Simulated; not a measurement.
## CdSi$_{24}$C$_{23}$ (charge −1): geometry relaxation (part 1 of 6)

System: CdSi$_{24}$C$_{23}$ (defect cell, 48 atoms in the cell, total charge −1).
Method: DFT, PBE, plane-wave PAW, default files, scalar-relativistic, spin-polarised.

The structure derives from an entry of the Crystallography Open Database. It belongs to a series of runs on one base structure; here: Cd on a C site, charge -1, ions relaxed.

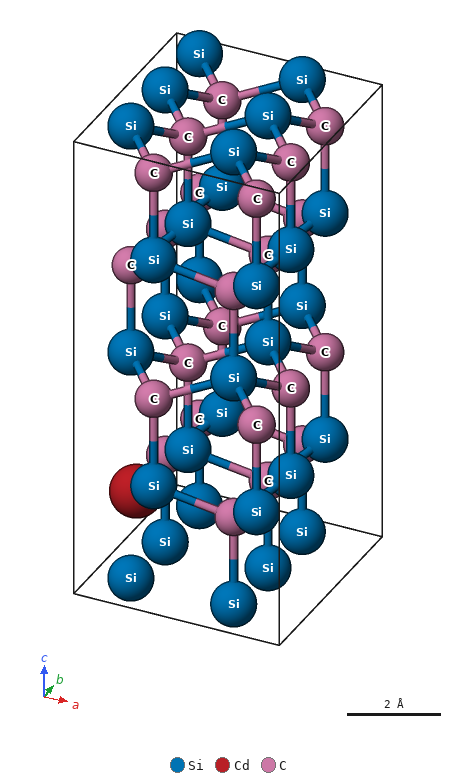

Figure 1. The structure as given in the input (ball-and-stick view of the cell of the calculation, seen at an oblique angle). An atom can appear more than once, as a periodic image.

## Input
```yaml
crystal:
  lattice:
    - [6.152, 0.0, 0.0]
    - [-4.614, 7.991682426, 0.0]
    - [0.0, 0.0, 10.096]
  atoms:
    - { symbol: Si, position: [0.1666666666, 0.2222222222, 0.0] }
    - { symbol: Si, position: [0.1666666666, 0.2222222222, 0.5] }
    - { symbol: Si, position: [0.1666666666, 0.5555555556, 0.0] }
    - { symbol: Si, position: [0.1666666666, 0.5555555556, 0.5] }
    - { symbol: Si, position: [0.1666666666, 0.8888888889, 0.0] }
    - { symbol: Si, position: [0.1666666666, 0.8888888889, 0.5] }
    - { symbol: Si, position: [0.6666666666, 0.2222222222, 0.0] }
    - { symbol: Si, position: [0.6666666666, 0.2222222222, 0.5] }
    - { symbol: Si, position: [0.6666666666, 0.5555555556, 0.0] }
    - { symbol: Si, position: [0.6666666666, 0.5555555556, 0.5] }
    - { symbol: Si, position: [0.6666666666, 0.8888888889, 0.0] }
    - { symbol: Si, position: [0.6666666666, 0.8888888889, 0.5] }
    - { symbol: Si, position: [0.3333333334, 0.1111111111, 0.25] }
    - { symbol: Si, position: [0.3333333334, 0.1111111111, 0.75] }
    - { symbol: Si, position: [0.3333333334, 0.4444444444, 0.25] }
    - { symbol: Si, position: [0.3333333334, 0.4444444444, 0.75] }
    - { symbol: Si, position: [0.3333333334, 0.7777777778, 0.25] }
    - { symbol: Si, position: [0.3333333334, 0.7777777778, 0.75] }
    - { symbol: Si, position: [0.8333333334, 0.1111111111, 0.25] }
    - { symbol: Si, position: [0.8333333334, 0.1111111111, 0.75] }
    - { symbol: Si, position: [0.8333333334, 0.4444444444, 0.25] }
    - { symbol: Si, position: [0.8333333334, 0.4444444444, 0.75] }
    - { symbol: Si, position: [0.8333333334, 0.7777777778, 0.25] }
    - { symbol: Si, position: [0.8333333334, 0.7777777778, 0.75] }
    - { symbol: Cd, position: [0.1884226173, 0.2328398631, 0.1925], spin: 1.0 }
    - { symbol: C, position: [0.1666666666, 0.2222222222, 0.6925] }
    - { symbol: C, position: [0.1666666666, 0.5555555556, 0.1925] }
    - { symbol: C, position: [0.1666666666, 0.5555555556, 0.6925] }
    - { symbol: C, position: [0.1666666666, 0.8888888889, 0.1925] }
    - { symbol: C, position: [0.1666666666, 0.8888888889, 0.6925] }
    - { symbol: C, position: [0.6666666666, 0.2222222222, 0.1925] }
    - { symbol: C, position: [0.6666666666, 0.2222222222, 0.6925] }
    - { symbol: C, position: [0.6666666666, 0.5555555556, 0.1925] }
    - { symbol: C, position: [0.6666666666, 0.5555555556, 0.6925] }
    - { symbol: C, position: [0.6666666666, 0.8888888889, 0.1925] }
    - { symbol: C, position: [0.6666666666, 0.8888888889, 0.6925] }
    - { symbol: C, position: [0.3333333334, 0.1111111111, 0.4425] }
    - { symbol: C, position: [0.3333333334, 0.1111111111, 0.9425] }
    - { symbol: C, position: [0.3333333334, 0.4444444444, 0.4425] }
    - { symbol: C, position: [0.3333333334, 0.4444444444, 0.9425] }
    - { symbol: C, position: [0.3333333334, 0.7777777778, 0.4425] }
    - { symbol: C, position: [0.3333333334, 0.7777777778, 0.9425] }
    - { symbol: C, position: [0.8333333334, 0.1111111111, 0.4425] }
    - { symbol: C, position: [0.8333333334, 0.1111111111, 0.9425] }
    - { symbol: C, position: [0.8333333334, 0.4444444444, 0.4425] }
    - { symbol: C, position: [0.8333333334, 0.4444444444, 0.9425] }
    - { symbol: C, position: [0.8333333334, 0.7777777778, 0.4425] }
    - { symbol: C, position: [0.8333333334, 0.7777777778, 0.9425] }
magnetization:
  spin_polarized: true
total_charge: -1
kpoints:
  mp_grid: { grid: [4, 3, 2] }
scf:
  occupations: { method: fermi_dirac, width: 0.01 }
hamiltonian:
  xc: pbe
  pseudopotentials: { kind: paw }
output:
  forces: true
  stress: true
  populations: true
  efg: { contact_densities: true }
  write_density: true
  write_potential: true
  elf: true
  volumetric_format: npy
relax:
  f_tol: 0.03
  max_steps: 40
```

Run on 4 threads of Arm Neoverse V2, 24 GiB of memory available, shared host.

Launch command:
```bash
dft run input.yaml --threads 4 --pin off --max-ram 10240MiB --backend cpu --events-out ev --progress --plain --runs-dir out
```

## Log
```
Warning: output.stress: scf.convergence.dr2_threshold = 1e-7 eV (the SCF's general default) is looser than the 4.8e-9 eV advised for a printed stress (1e-10 eV for each atom of the cell: 48). What an SCF threshold leaves in a stress goes as its square root, and in the free energy as the threshold itself, and one threshold admits the most on a small cell: of the crystals measured, under no hybrid functional and no lock of the moments, on runs that ended without the residual-converged pass, on stresses that held no estimate of that error, the worst erred by over 100 MPa in a component at 1e-7 eV an atom and by under 5 at 1e-10. Every solve of this run answers to scf.convergence.dr2_threshold, and the tensor of one is reported: a single SCF on the reported geometry and on this run's grids (its basis.xc_grid and basis.ecutrho_ratio typed), with scf.convergence.dr2_threshold at 4.8e-9 eV or tighter, prints it and tightens no other solve. Else set scf.convergence.dr2_threshold to 4.8e-9 eV or tighter. The threshold is an SCF's pass mark: one that does not reach it within its budget of iterations ends unconverged, or closes short of it on a stop that the run arms, and scf.convergence.dr2_threshold's page says what that costs each kind of run
Cd: output.efg is read without spin–orbit coupling, which moves field gradients at and beside such atoms by some per cent and up to a factor of two; PAW files take it under magnetization.noncollinear and magnetization.spin_orbit
Engine: dft, aarch64-unknown-linux-gnu
Pseudopotentials: kind: paw
Pseudopotential: Si, paw, valence charge 4, recommended cutoff 420 eV (normal), Si.paw
Pseudopotential: Cd, paw, valence charge 20, recommended cutoff 420 eV (normal), Cd.paw
Pseudopotential: C, paw, valence charge 4, recommended cutoff 420 eV (normal), C.paw
Functional definition: PBE
  parameter kappa = 0.804
  parameter beta = 0.06672455060314922
  exchange = pbe_x(kappa = kappa, mu = beta*pi^2/3)
  correlation = pbe_c(beta = beta)
Crystal: 48 atoms, lattice volume = 496.368 Å³
Basis set: ecut = 420 eV, 9697 PW (Γ), exchange–correlation on 90×128×144 points (8 copies of the dense FFT grid, shifted against one another)
Bands: 153, of which v1, the nominal top of the filled ones, is band 105 counted from 1 (104 counted from 0)
Symmetry: 1 space group operations
Space group: P1 (ITA 1), of the structure as read, at distance tolerance 7.9e-5 Å
Magnetic group: BNS 1.1 (UNI 1), of the structure as read, at distance tolerance 7.9e-5 Å
k-points: 14 of 24 (time reversal used)
Non-local potential: Si, projectors of the file, l = 0: 2, l = 1: 2, l = 2: 2
Non-local potential: Cd, projectors of the file, l = 0: 3, l = 1: 2, l = 2: 2, l = 3: 1
Non-local potential: C, projectors of the file, l = 0: 2, l = 1: 2, l = 2: 1
PAW form: soft (Blöchl's): semilocal exchange-correlation on the pseudo side does not see the compensation charge
PAW one-centre angular grid: Si, 110 points (default); XC on 64 Gauss nodes
PAW one-centre angular grid: Cd, 590 points (default); XC on 64 Gauss nodes
PAW one-centre angular grid: C, 110 points (default); XC on 64 Gauss nodes
Initial density: superposition of atomic densities (chi_scale 0.1, normalization cell, long waves kept (reshape's long-wave potential 0.41 eV rms))
Starting moments: Σ|m| = 1 μB on 1 of 48 sites
Initial wavefunctions: pseudopotential atomic-orbital guess
Functional: x = pbe(κ = 0.804, μ = 0.2195149727645171), c = pbe(β = 0.06672455060314922)
SCF iter   1: F=—  HF=-29302.525220 eV  |F-HF|=—  |Δ(HF+E_count)|=         —  Δρ=7.53e-2 (↑7.53e-2 ↓7.32e-2)  dr2=1.31e2  dr2_m=7.81e-1  M=0.445 μB ∫|m|=0.446 μB  β_m=0.30  ethr=3.10e-3  ⟨swp⟩=6.0  Hψ=19088  notcnv=0  defer=410
preconditioner: auto → Kerker (q_TF=auto, 2.362 Å⁻¹)  [metal: Δε(μ)=0.019 eV  Ē_g=12.993 eV  σ=0.010 eV  W_gap=0.45  n_scr=106 (ndim 8)  ℏωp=23.6 eV  f_vac=0.000  D(μ)=8.40/eV (n_scr^D=48)]
spin=Collinear: Kerker preconditioning applied to the charge; magnetization (m = ρ↑ − ρ↓) channel mixes plain (no charge-response kernel on spin).
SCF iter   2: F=—  HF=-29278.720485 eV  |F-HF|=—  |Δ(HF+E_count)|=    2.38e1  Δρ=4.73e-2 (↑4.73e-2 ↓4.59e-2)  dr2=5.25e1  dr2_m=4.11e-1  M=0.432 μB ∫|m|=0.433 μB  β_m=0.30  ethr=3.10e-3  ⟨swp⟩=2.8  Hψ=7888  notcnv=0  defer=1162
SCF iter   3: F=—  HF=-29264.047747 eV  |F-HF|=—  |Δ(HF+E_count)|=    1.47e1  Δρ=1.69e-2 (↑1.60e-2 ↓1.69e-2)  dr2=4.90e0  dr2_m=2.25e-1  M=0.236 μB ∫|m|=0.243 μB  β_m=0.30  ethr=3.10e-3  ⟨swp⟩=4.4  Hψ=6418  notcnv=0  defer=1162
SCF iter   4: F=—  HF=-29263.523511 eV  |F-HF|=—  |Δ(HF+E_count)|=   5.24e-1  Δρ=6.79e-3 (↑6.79e-3 ↓6.61e-3)  dr2=9.21e-1  dr2_m=1.22e-1  M=0.055 μB ∫|m|=0.086 μB  β_m=0.30  ethr=2.34e-3  ⟨swp⟩=2.4  Hψ=5145  notcnv=0  defer=1158
SCF iter   5: F=—  HF=-29263.488195 eV  |F-HF|=—  |Δ(HF+E_count)|=   3.53e-2  Δρ=4.83e-3 (↑4.83e-3 ↓4.33e-3)  dr2=3.70e-1  dr2_m=6.26e-2  M=0.057 μB ∫|m|=0.079 μB  β_m=0.30  ethr=4.41e-4  ⟨swp⟩=4.1  Hψ=6177  notcnv=0  defer=1158
SCF iter   6: F=—  HF=-29263.446236 eV  |F-HF|=—  |Δ(HF+E_count)|=   4.20e-2  Δρ=3.59e-3 (↑2.16e-3 ↓3.59e-3)  dr2=8.11e-2  dr2_m=3.26e-2  M=0.035 μB ∫|m|=0.057 μB  β_m=0.30  ethr=1.77e-4  ⟨swp⟩=3.8  Hψ=6808  notcnv=0  defer=1156
SCF iter   7: F=—  HF=-29263.439704 eV  |F-HF|=—  |Δ(HF+E_count)|=   6.53e-3  Δρ=2.29e-3 (↑1.82e-3 ↓2.29e-3)  dr2=3.64e-2  dr2_m=1.70e-2  M=0.026 μB ∫|m|=0.043 μB  β_m=0.30  ethr=3.88e-5  ⟨swp⟩=2.9  Hψ=5467  notcnv=0  defer=1162
Mixer restart at iter 7: flushing history
spin-set hold released at iteration 7 (site moments contracting): the magnetisation degrees of freedom join the quasi-Newton model from the next iteration; the mixer history was flushed
SCF iter   8: F=—  HF=-29263.438542 eV  |F-HF|=—  |Δ(HF+E_count)|=   1.16e-3  Δρ=1.60e-3 (↑1.39e-3 ↓1.60e-3)  dr2=2.84e-2  dr2_m=8.80e-3  M=0.018 μB ∫|m|=0.034 μB  β_m=0.65  ethr=1.74e-5  ⟨swp⟩=1.2  Hψ=3198  notcnv=0  defer=1160
preconditioner: auto → Resta (q_TF=auto, 2.362 Å⁻¹)  ε∞=4.7  [insulator: Δε(μ)=0.035 eV  Ē_g=12.214 eV  σ=0.010 eV  W_gap=0.69  n_scr=106 (ndim 8)  ℏωp=23.6 eV  f_vac=0.000  D(μ)=1.87/eV (n_scr^D=4)  ε∞_Penn≈4.7]
spin=Collinear: Resta preconditioning applied to the charge; magnetization (m = ρ↑ − ρ↓) channel mixes plain (no charge-response kernel on spin).
SCF iter   9: F=—  HF=-29263.435217 eV  |F-HF|=—  |Δ(HF+E_count)|=   3.32e-3  Δρ=2.33e-4 (↑2.33e-4 ↓1.98e-4)  dr2=1.37e-3  dr2_m=1.45e-5  M=0.002 μB ∫|m|=0.007 μB  β_m=0.70  ethr=1.36e-5  ⟨swp⟩=4.2  Hψ=4989  notcnv=0  defer=1160
SCF iter  10: F=—  HF=-29263.435790 eV  |F-HF|=—  |Δ(HF+E_count)|=   5.73e-4  Δρ=1.07e-4 (↑8.21e-5 ↓1.07e-4)  dr2=2.20e-4  dr2_m=5.54e-6  M=0.001 μB ∫|m|=0.003 μB  β_m=0.79  ethr=6.54e-7  ⟨swp⟩=2.2  Hψ=7089  notcnv=0  defer=1158
SCF iter  11: F=—  HF=-29263.435771 eV  |F-HF|=—  |Δ(HF+E_count)|=   1.87e-5  Δρ=3.20e-5 (↑3.20e-5 ↓3.19e-5)  dr2=2.04e-5  dr2_m=1.25e-7  M=0.000 μB ∫|m|=0.001 μB  β_m=0.79  ethr=1.08e-8  ⟨swp⟩=8.0  Hψ=28287  notcnv=0
SCF iter  12: F=-29263.435772 eV  HF=-29263.435772 eV  |F-HF|=7.90e-8  |Δ(HF+E_count)|=   6.06e-7  Δρ=8.51e-6 (↑7.20e-6 ↓8.51e-6)  dr2=1.15e-6  dr2_m=1.09e-8  M=0.000 μB ∫|m|=0.000 μB  ethr=9.78e-9  ⟨swp⟩=9.5  Hψ=26801  notcnv=0
WARN: the starting moments were not kept: the SCF closed with an absolute magnetisation of 2.4e-4 μB, where they sum to 1 μB in size (1 site). That is at most 0.1 of that sum. Measured as dr2_m measures the in/out step, that magnetisation stands 2.3e-9 eV from none, at or under the dr2_threshold of 2.3e-5 eV: it is no larger than a step whose dr2_m would equal this threshold. The system may hold no moment; this SCF shows only that its start led to no more than that. To try another start: raise the starting moments (crystal.atoms[].spin, magnetization.per_species, magnetization.initial_magnetization, or on a non-collinear deck that types none of these the spinor_matrix: blocks that start its atoms; where the total moment is fixed, keep their sum and leave initial_magnetization as it is; typed ones take the place of any that the run laid by itself, positive ones on a crystal's lanthanoids without a Hubbard term where scf.initial_density.shell_occupations: [] is typed) or, if the notice of its spin-set hold's release reads "site moments contracting" or "site moments show no strong build", lengthen the hold (scf.mixing.spin_hold: { on: { confirm: 4 } }). Each may lead to a state that holds a moment. A second SCF, from the converged charge density, with the starting moments and any scf.initial_density.shell_occupations laid on it anew, would have followed, and was not run: the deck does not ask for one (magnetization.retry_lost_moments is false, the default). To let it run, set magnetization.retry_lost_moments: true and run the deck again, where that key's refused combinations let it; where memory then withholds it, that run's warning says so.
SCF 1 converged in 12 iterations: F = -29263.435772 eV  dr2 = 1.15e-6
  greatest PAW one-centre occupation: 1.000 electrons in one spin orbital (limit 2), on the Cd atom at site 24 (counted from 0), in its partial waves of l = 0
relax step   1: F+E_penalty+E_count = -29263.43577186 eV  Δ(F+E_penalty+E_count) = +0.000e0 eV  max|allowed force component| = 1.916e1 eV/Å  Δτ_max = 0.0000 Å  (12 SCF iters, dr2 threshold 2.25e-5 eV, accepted)
Initial density: handed on by an earlier stage of this run
Starting moments: Σ|m| = 1 μB on 1 of 48 sites; this step starts from the density that it was given
Initial wavefunctions: those handed on with the density
iter 1 solved again at ethr=1.66e-4 eV; its pass at ethr=3.10e-3 eV (dr2=3.46e-1 eV) is discarded
SCF iter   1: F=—  HF=-29270.813653 eV  |F-HF|=—  |Δ(HF+E_count)|=         —  Δρ=4.74e-3 (↑4.58e-3 ↓4.74e-3)  dr2=3.49e-1  dr2_m=6.27e-3  M=-0.001 μB ∫|m|=0.009 μB  β_m=0.30  ethr=1.66e-4  ⟨swp⟩=1.1  Hψ=17133  notcnv=0  defer=1162
preconditioner: auto → Kerker (q_TF=auto, 2.362 Å⁻¹)  [metal: Δε(μ)=0.021 eV  Ē_g=12.060 eV  σ=0.010 eV  W_gap=0.47  n_scr=106 (ndim 8)  ℏωp=23.6 eV  f_vac=0.000  D(μ)=4.70/eV (n_scr^D=18)]
spin=Collinear: Kerker preconditioning applied to the charge; magnetization (m = ρ↑ − ρ↓) channel mixes plain (no charge-response kernel on spin).
SCF iter   2: F=—  HF=-29270.779216 eV  |F-HF|=—  |Δ(HF+E_count)|=   3.44e-2  Δρ=3.35e-3 (↑3.25e-3 ↓3.35e-3)  dr2=1.81e-1  dr2_m=3.20e-3  M=-0.001 μB ∫|m|=0.007 μB  β_m=0.64  ethr=1.66e-4  ⟨swp⟩=2.0  Hψ=4118  notcnv=0  defer=1162
preconditioner: auto → Resta (q_TF=auto, 2.362 Å⁻¹)  ε∞=4.8  [insulator: Δε(μ)=0.025 eV  Ē_g=12.053 eV  σ=0.010 eV  W_gap=0.53  n_scr=106 (ndim 8)  ℏωp=23.6 eV  f_vac=0.000  D(μ)=4.25/eV (n_scr^D=18)  ε∞_Penn≈4.8]
spin=Collinear: Resta preconditioning applied to the charge; magnetization (m = ρ↑ − ρ↓) channel mixes plain (no charge-response kernel on spin).
SCF iter   3: F=—  HF=-29270.747887 eV  |F-HF|=—  |Δ(HF+E_count)|=   3.13e-2  Δρ=4.76e-4 (↑4.76e-4 ↓4.70e-4)  dr2=5.23e-3  dr2_m=1.25e-5  M=-0.000 μB ∫|m|=0.001 μB  β_m=0.68  ethr=8.67e-5  ⟨swp⟩=2.3  Hψ=5496  notcnv=0  defer=1162
SCF iter   4: F=—  HF=-29270.747418 eV  |F-HF|=—  |Δ(HF+E_count)|=   4.68e-4  Δρ=1.50e-4 (↑1.47e-4 ↓1.50e-4)  dr2=4.80e-4  dr2_m=1.60e-6  M=-0.000 μB ∫|m|=0.000 μB  β_m=0.81  ethr=2.50e-6  ⟨swp⟩=2.0  Hψ=7398  notcnv=0  defer=1162
SCF iter   5: F=-29270.747383 eV  HF=-29270.747393 eV  |F-HF|=9.75e-6  |Δ(HF+E_count)|=   2.58e-5  Δρ=4.29e-5 (↑4.29e-5 ↓4.27e-5)  dr2=3.67e-5  dr2_m=4.94e-8  M=-0.000 μB ∫|m|=0.000 μB  ethr=4.78e-8  ⟨swp⟩=8.4  Hψ=28536  notcnv=0
the starting moments were not kept: the SCF closed with an absolute magnetisation of 2.0e-4 μB, where they sum to 1 μB in size (1 site). That is at most 0.1 of that sum. Measured as dr2_m measures the in/out step, that magnetisation stands 2.2e-9 eV from none, at or under the dr2_threshold of 1.0e-4 eV: it is no larger than a step whose dr2_m would equal this threshold.
SCF 2 converged in 5 iterations: F = -29270.747383 eV  dr2 = 3.67e-5
[... from here on the iterations of each SCF are left out, up to the last one ...]
relax step   2: F+E_penalty+E_count = -29270.74738287 eV  Δ(F+E_penalty+E_count) = -7.312e0 eV  max|allowed force component| = 5.705e0 eV/Å  Δτ_max = 0.1976 Å  (5 SCF iters, dr2 threshold 1.00e-4 eV, accepted)
[... from here on the SCF iterations and repeated set-up lines of each step are left out, up to the last step ...]
SCF 3 converged in 7 iterations: F = -29272.915816 eV  dr2 = 5.01e-5
relax step   3: F+E_penalty+E_count = -29272.91581615 eV  Δ(F+E_penalty+E_count) = -2.168e0 eV  max|allowed force component| = 1.267e0 eV/Å  Δτ_max = 0.2000 Å  (7 SCF iters, dr2 threshold 1.00e-4 eV, accepted)
SCF 4 converged in 5 iterations: F = -29273.326620 eV  dr2 = 2.73e-5
relax step   4: F+E_penalty+E_count = -29273.32662048 eV  Δ(F+E_penalty+E_count) = -4.108e-1 eV  max|allowed force component| = 5.323e-1 eV/Å  Δτ_max = 0.0569 Å  (5 SCF iters, dr2 threshold 1.00e-4 eV, accepted)
SCF 5 converged in 11 iterations: F = -29273.397033 eV  dr2 = 3.30e-9
relax step   5: F+E_penalty+E_count = -29273.39703319 eV  Δ(F+E_penalty+E_count) = -7.041e-2 eV  max|allowed force component| = 3.991e-1 eV/Å  Δτ_max = 0.0599 Å  (11 SCF iters, dr2 threshold 1.77e-5 eV, accepted)
SCF 6 converged in 10 iterations: F = -29273.426011 eV  dr2 = 1.49e-6
relax step   6: F+E_penalty+E_count = -29273.42601144 eV  Δ(F+E_penalty+E_count) = -2.898e-2 eV  max|allowed force component| = 2.501e-1 eV/Å  Δτ_max = 0.0501 Å  (10 SCF iters, dr2 threshold 2.81e-5 eV, accepted)
SCF 7 converged in 21 iterations: F = -29273.455308 eV  dr2 = 1.39e-7
relax step   7: F+E_penalty+E_count = -29273.45530800 eV  Δ(F+E_penalty+E_count) = -2.930e-2 eV  max|allowed force component| = 1.640e-1 eV/Å  Δτ_max = 0.0939 Å  (21 SCF iters, dr2 threshold 2.46e-5 eV, accepted)
SCF 8 converged in 8 iterations: F = -29273.452470 eV  dr2 = 3.86e-7
relax step   8: F+E_penalty+E_count = -29273.45247016 eV  Δ(F+E_penalty+E_count) = +2.838e-3 eV  max|allowed force component| = 2.128e-1 eV/Å  Δτ_max = 0.0481 Å  (8 SCF iters, dr2 threshold 1.06e-5 eV, rejected (line search))
SCF 9 converged in 9 iterations: F = -29273.464491 eV  dr2 = 1.14e-8
relax step   9: F+E_penalty+E_count = -29273.46449119 eV  Δ(F+E_penalty+E_count) = -9.183e-3 eV  max|allowed force component| = 5.345e-2 eV/Å  Δτ_max = 0.0238 Å  (9 SCF iters, accepted)
SCF 10 converged in 9 iterations: F = -29273.466743 eV  dr2 = 5.22e-10
relax step  10: F+E_penalty+E_count = -29273.46674307 eV  Δ(F+E_penalty+E_count) = -2.252e-3 eV  max|allowed force component| = 5.944e-2 eV/Å  Δτ_max = 0.0423 Å  (9 SCF iters, accepted)
SCF 11 converged in 8 iterations: F = -29273.467013 eV  dr2 = 2.98e-10
relax step  11: F+E_penalty+E_count = -29273.46701310 eV  Δ(F+E_penalty+E_count) = -2.700e-4 eV  max|allowed force component| = 4.692e-2 eV/Å  Δτ_max = 0.0097 Å  (8 SCF iters, accepted)
SCF 12 converged in 7 iterations: F = -29273.467276 eV  dr2 = 1.45e-9
relax step  12: F+E_penalty+E_count = -29273.46727632 eV  Δ(F+E_penalty+E_count) = -2.632e-4 eV  max|allowed force component| = 8.555e-3 eV/Å  Δτ_max = 0.0051 Å  (7 SCF iters, dr2 threshold 1.37e-6 eV, accepted)
iter 1 solved again at ethr=1.00e-12 eV; its pass at ethr=3.10e-3 eV (dr2=1.46e-9 eV) is discarded
SCF iter   1: F=—  HF=-29273.467276 eV  |F-HF|=—  |Δ(HF+E_count)|=         —  Δρ=4.54e-7 (↑4.02e-7 ↓4.54e-7)  dr2=1.45e-9  dr2_m=5.79e-10  M=0.369 μB ∫|m|=0.376 μB  β_m=0.30  ethr=1.00e-12  ⟨swp⟩=2.0  Hψ=12827  notcnv=0  defer=1166
preconditioner: auto → Resta (q_TF=auto, 2.362 Å⁻¹)  ε∞=4.9  [insulator: Δε(μ)=0.048 eV  Ē_g=11.941 eV  σ=0.010 eV  W_gap=0.73  n_scr=106 (ndim 8)  ℏωp=23.6 eV  f_vac=0.000  D(μ)=4.36/eV (n_scr^D=18)  ε∞_Penn≈4.9]
spin=Collinear: Resta preconditioning applied to the charge; magnetization (m = ρ↑ − ρ↓) channel mixes plain (no charge-response kernel on spin).
iter 2 did not close the SCF: its close was put off for a magnetic moment that had not settled (scf_convergence_deferred on its scf_iter line)
SCF iter   2: F=-29273.467276 eV  HF=-29273.467276 eV  |F-HF|=5.97e-10  |Δ(HF+E_count)|=  3.93e-10  Δρ=3.49e-7 (↑3.21e-7 ↓3.49e-7)  dr2=4.53e-10  dr2_m=4.33e-10  M=0.369 μB ∫|m|=0.376 μB  β_m=0.60  ethr=1.00e-12  ⟨swp⟩=6.0  Hψ=17690  notcnv=0
SCF iter   3: F=-29273.467276 eV  HF=-29273.467276 eV  |F-HF|=2.26e-10  |Δ(HF+E_count)|=   1.22e-9  Δρ=1.76e-7 (↑1.76e-7 ↓1.74e-7)  dr2=6.82e-11  dr2_m=1.30e-10  M=0.369 μB ∫|m|=0.376 μB  ethr=1.00e-12  ⟨swp⟩=4.5  Hψ=18514  notcnv=0
SCF 13 converged in 3 iterations: F = -29273.467276 eV  dr2 = 6.82e-11
relax step  13: F+E_penalty+E_count = -29273.46727632 eV  Δ(F+E_penalty+E_count) = -1.790e-9 eV  max|allowed force component| = 8.549e-3 eV/Å  Δτ_max = 0.0000 Å  (3 SCF iters, accepted)
```

Timing: the run behind this (48 atoms in its input) took 21 min on 4 threads of Arm Neoverse V2. The machine was shared, and the program was a development build.
